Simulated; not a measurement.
# Monolayer PbIF: bands and energy distribution curves

A single sheet of PbIF, cut from the crystal (space group P4/nmm), with relaxed atoms (a = 4.237 Å in the plane). On the left, the states along lines of the zone; on the right, cuts at fixed wave vector, each scaled to its own maximum. Calculated with the r²SCAN functional (a plane-wave cutoff of 500 eV and 6 × 6 × 1 k-points). Zero is the highest filled state on the path.

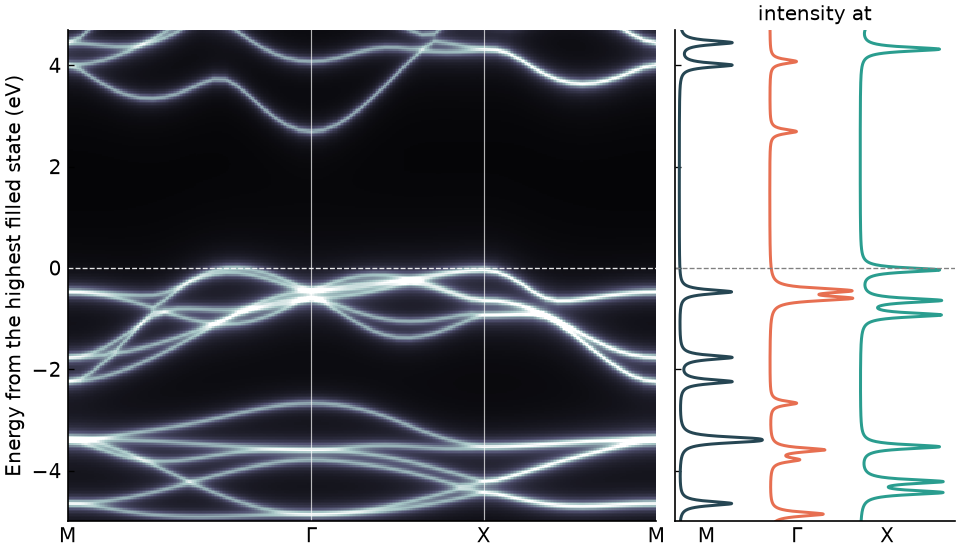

The highest filled state on the path lies between Γ and M, about 30 % of the way from Γ, the lowest empty one at Γ: an indirect gap of 2.69 eV, with 3.07 eV for the smallest vertical step, between Γ and M, about 10 % of the way from Γ. Read downwards, the filled peaks at Γ begin at −0.45, −0.60, −2.67 and −3.59 eV.

For this picture levels are drawn 100 meV wide (full width at half height), and joined by number between the computed points, so a crossing can look like a narrow gap; bright means much weight. Kohn–Sham levels stand in for the energies that photoemission would measure, and matrix elements, which fade or hide some bands in a real spectrum, are left out. Photoemission itself sees only the part below zero. Whether PbIF takes this crystal structure at room conditions isn't tested here. Gaps from this functional are too small as a rule. Spin–orbit coupling is left out; a second run with it takes the gap on the mesh from 2.69 to 2.23 eV.

Cost of the run (SCF, states at listed k-points, fields at the nuclei and DOS, r2SCAN, PbIF, 6 atoms, k-mesh 6×6×1, cutoff 500 eV): 34 s of wall time on 4 threads of Arm Neoverse V1, shared host.
